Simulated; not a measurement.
# SbC: a trial structure relaxed

Where does this trial cell of SbC go when cell and atoms are let free?

Program: an electronic-structure code. Level of theory: DFT PBE, scalar-relativistic, plane waves, PAW. These are calculated values, not measurements.

## 1. The system as given

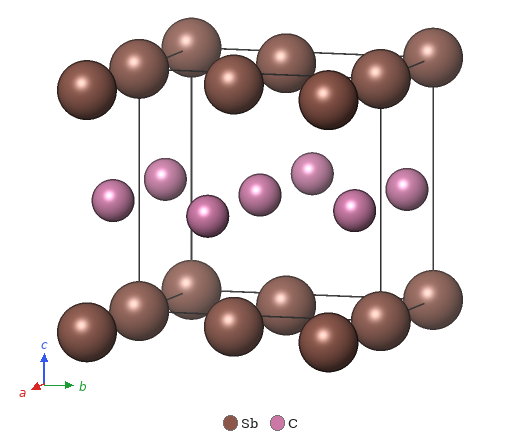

The starting structure, seen slightly off an axis (antimony brown, carbon pink). 2×1×1 cells are drawn. Atoms on the faces are drawn again on the opposite ones. The cell drawn here is the conventional one.

As a file:

```cif
data_structure
_symmetry_space_group_name_H-M 'Cmmm'
_symmetry_Int_Tables_number 65
_cell_length_a 3.3176
_cell_length_b 4.9196
_cell_length_c 4.7376
_cell_angle_alpha 90.000
_cell_angle_beta 90.000
_cell_angle_gamma 90.000
_cell_volume 77.32
loop_
_atom_site_label
_atom_site_type_symbol
_atom_site_symmetry_multiplicity
_atom_site_Wyckoff_symbol
_atom_site_fract_x
_atom_site_fract_y
_atom_site_fract_z
_atom_site_occupancy
Sb1 Sb 2 a 0.00000 0.00000 0.00000 1
C1 C 2 c 0.50000 0.00000 0.50000 1
```

A structure generator made this guess: species swapped into a database cell of ZnAg (Cmmm, No. 65), with C on the Zn sites and Sb on the Ag sites. Its size is a rough estimate.

## 2. Probe: one point on a coarse mesh

Contents of input.yaml:

```yaml
crystal:
  lattice:
    - [1.6588157, -2.45980698, 0.0]
    - [1.6588157, 2.45980698, 0.0]
    - [0.0, 0.0, 4.73756115]
  atoms:
    - { symbol: Sb, position: [0.0, 0.0, 0.0] }
    - { symbol: C, position: [0.5, 0.5, 0.5] }
basis:
  ecutwfc: 420
kpoints:
  mp_grid: { grid: [6, 6, 4] }
hamiltonian:
  xc: pbe
scf:
  occupations: { method: gaussian, width: 0.1 }
  lower_state_search: "off"
output:
  forces: true
  stress: true
  eigenvalues: true
```

The run is started by

```console
> dft run input.yaml --threads 1 --pin off --max-ram 2560MiB --backend cpu --events-out ev --progress --plain --runs-dir out
```

Output, cut to the lines that bear on the results:

```text
Warning: RAYON_NUM_THREADS=1 ignored (pool sized by the plan → 1); use --threads N
[...]
Pseudopotentials: kind: paw
Pseudopotential: Sb, paw, valence charge 15, recommended cutoff 420 eV (normal), Sb.paw
Pseudopotential: C, paw, valence charge 4, recommended cutoff 420 eV (normal), C.paw
Functional definition: PBE
[...]
Crystal: 2 atoms, lattice volume = 38.662 Å³
Basis set: ecut = 420 eV, 743 PW (Γ), exchange–correlation on 40×40×64 points (8 copies of the dense FFT grid, shifted against one another)
Bands: 14, of which v1, the nominal top of the filled ones, is band 10 counted from 1 (9 counted from 0)
Symmetry: 8 space group operations
Space group: Cmmm (ITA 65), of the structure as read, at distance tolerance 3.4e-5 Å
[...]
SCF converged after 7 iterations
Free energy (F): -6729.677369 eV
[...]
E sigma→0 (E₀):  -6729.671954 eV
Entropy (-TS):   -0.010830 eV (-5.415 meV/atom)
Fermi energy:    9.165630 eV
[...]
--- Forces (eV/Å), atoms counted from 1 ---
  atom   1  Sb     0.00000000     0.00000000     0.00000000
  atom   2  C      0.00000000     0.00000000     0.00000000
[...]
--- Stress (GPa, compression-positive) ---
       -0.338640       0.000000       0.000000
        0.000000       5.776518       0.000000
        0.000000       0.000000     -22.113354
  P = ⅓ Tr σ = -5.5585 GPa (-55.585 kbar)
--- Band table (eV; the first three rows and the last of 39) ---
  k-point 0: bands = ["-20.4264", "-20.3589", "-20.2639", "-20.2324", "-20.2083", "-4.2031", "0.8361", "4.2410", "10.5831", "11.5468", "13.7521", "16.0841", "16.6320", "17.9748"]
[...]
```

It took 2.3 s on 1 thread of Arm Neoverse N1, shared host; peak memory 0.28 GiB.

From the probe: pressure -5.6 GPa, largest force 0.00 eV/Å, gap on this mesh none (metal). A guess like this is first relaxed loosely on the coarse mesh.

(Continued in part 2 of 3.)
